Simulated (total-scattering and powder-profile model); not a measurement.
# LiVPO₄F on a powder diffractometer, simulated

LiVPO₄F in the triclinic space group P1̄, with a = 5.238 Å, b = 5.391 Å, c = 7.427 Å, α = 106.9°, β = 108.7° and γ = 97.8° (computed by DFT). The scan is simulated, not measured: kinematic lines for Cu Kα₁ and Kα₂ radiation, an instrument's peak width, crystallites of 200 nm and a microstrain of 0.02 %, a background and counting noise; each point is the mean of four steps.

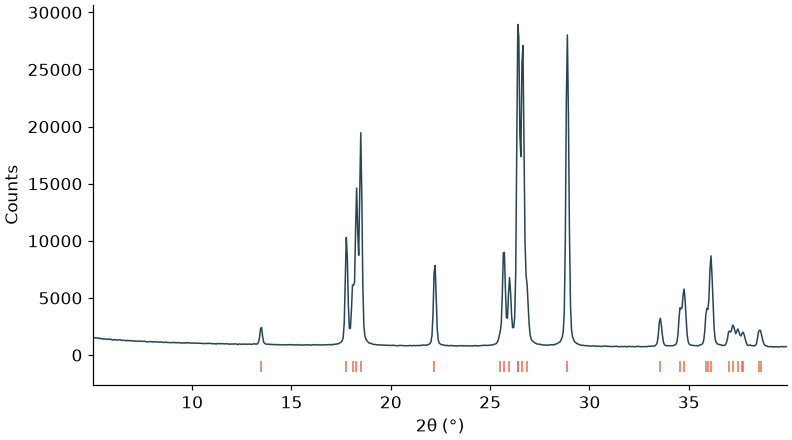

The ticks mark the lines that reach 0.4 % of the strongest. Of the 23 that reach 3 % of the strongest, 18 form maxima of their own and five merge with neighbours. The highest peak, at 26.41°, is made mainly by two lines that merge: (102̄) and (11̄1). Kα₂ sets a second peak of half the height beside each line, 0.10° higher for (21̄0) at 37.2°, where a line is 0.14° wide, so that the two merge.
